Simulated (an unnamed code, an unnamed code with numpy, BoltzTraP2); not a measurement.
# HBr: |S| of electrons against n = N_ionised, fitted and tested on a withheld row

System: HBr, 2 H and 2 Br in the cell, space group Cmc2_1. Cell as run: a = 3.885, b = 3.885, c = 5.040 Å, angles 90.0, 90.0, 79.7°, 4 atoms. From the study “HBr: polar coupling, polarons and model mobilities”.

Method: DFT LDA, scalar-relativistic, plane waves, PAW (unnamed code). Settings shared by all rows: cutoff 420 eV. The relaxation-time mobilities include in-scattering, computed again from the inputs after a first pass without it. The continuum model cannot tell whether a carrier traps itself on a few atoms, as holes do in many halides and oxides. Two models stand side by side: the polaron model dresses the carrier and counts polar modes alone, while the relaxation-time model keeps the bare mass and adds acoustic and impurity scattering, so their mobilities need not agree. Hellwarth's formula also reads low where kT is well under the phonon energy, by about 3kT/2ħω. These are closed-form models on parabolic, isotropic bands, good for trends.

Parabolic valleys; elastic rates added, polar scattering with in-scattering (Rode's ladder).

The table, with one value held back:

```tsv
n = N_ionised (cm⁻³)	|S| of electrons (μV/K)
1.000e15	1031
1.000e16	837
1.000e17	650
1.000e18	473
1.000e19	?
1.000e20	106
```

Choose a law, fit it, and give the withheld |S| of electrons (n = N_ionised = 1.000e19 cm⁻³).

**Law.** For a non-degenerate semiconductor the Seebeck coefficient moves by (k/e) ln 10 = 198 μV/K for each decade of carriers, a straight line in log10 n. Only rows with |S| over 200 μV/K (a picked bound, near the onset of degeneracy) and past any maximum of |S| are used. In symbols, S = c0 + c1 log10 n, with |S| of electrons in μV/K.

**Fit.** Least squares on 4 rows: the means are 16.5 for log10 n and 747.75 for the value; the sums about the means are Sxx = 5 and Sxy = -930.5. So c1 = Sxy/Sxx = -186.1 and c0 = 747.75 − c1 × 16.5 = 3818.4.

```tsv
n = N_ionised (cm⁻³)	log10 n	computed	fit	computed − fit
1.000e15	15	1031	1026.9	4.1
1.000e16	16	837	840.8	-3.8
1.000e17	17	650	654.7	-4.7
1.000e18	18	473	468.6	4.4
```

The slope is -186 μV/K a decade, 94 % of the non-degenerate 198.

**Prediction.** At n = N_ionised = 1.000e19 cm⁻³, log10 n = 19, so the law predicts 282.5 μV/K. The computed value is 287 μV/K, 4.5 above the prediction (1.6 % of it). The row lies beyond the fitted rows, so this is an extrapolation. The miss is about equal to the rms residual of the fit, 4.3.

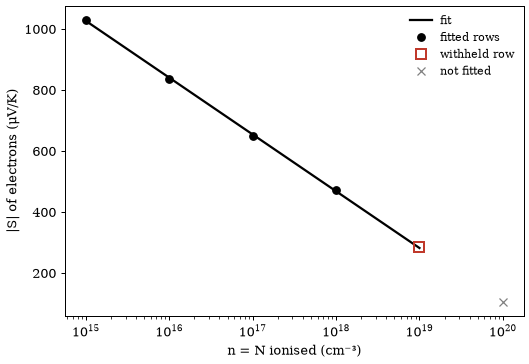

The rows, the fitted law and the withheld row.

Measured cost of this study's runs, whether or not they are used above (LDA, HBr, 4 atoms), all on 2 threads of Intel Xeon 6975P-C (Granite Rapids), shared host:

| program | run | k-mesh | cutoff | dense mesh | runs | wall time |
| --- | --- | --- | --- | --- | --- | --- |
| unnamed code | SCF | 4×4×4 | 420 eV | – | 1 | 0.99 s |
| unnamed code | cell relaxation | 6×6×4 | 420 eV | – | 1 | 11 s |
| unnamed code | cell relaxation | 6×6×6 | 420 eV | – | 2 | 8.7 to 11 s each |
| unnamed code | SCF, dense-mesh levels and bands, from a saved state | 6×6×6 | 420 eV | 14×14×12 | 1 | 14 s |
| unnamed code | SCF and states at listed k-points, from a saved state | 6×6×6 | 420 eV | – | 1 | 8.4 s |
| BoltzTraP2 | BoltzTraP2 interpolation and integration | – | – | 14×14×12 | 1 | 4.3 s |
| unnamed code | relaxation of atoms and states at listed k-points | 6×6×4 | 420 eV | – | 8 | 2 to 8 s each |
| unnamed code | relaxation of atoms | 6×6×4 | 420 eV | – | 1 | 5.5 s |
| unnamed code | DFPT phonons | 6×6×6 | 420 eV | – | 1 | 39 s |

[Launcher and loader lines and one remark on files are left out of these logs.]

[Logs are printed without paths, hosts, clocks, repeated set-up lines and the standing remarks that a program may print on its own settings, such as how far it seeks lower states.]

[Hosts, paths, dates, database ids (printed as entryN), source tags and the programs' standing remarks are cut or masked in the printed files.]
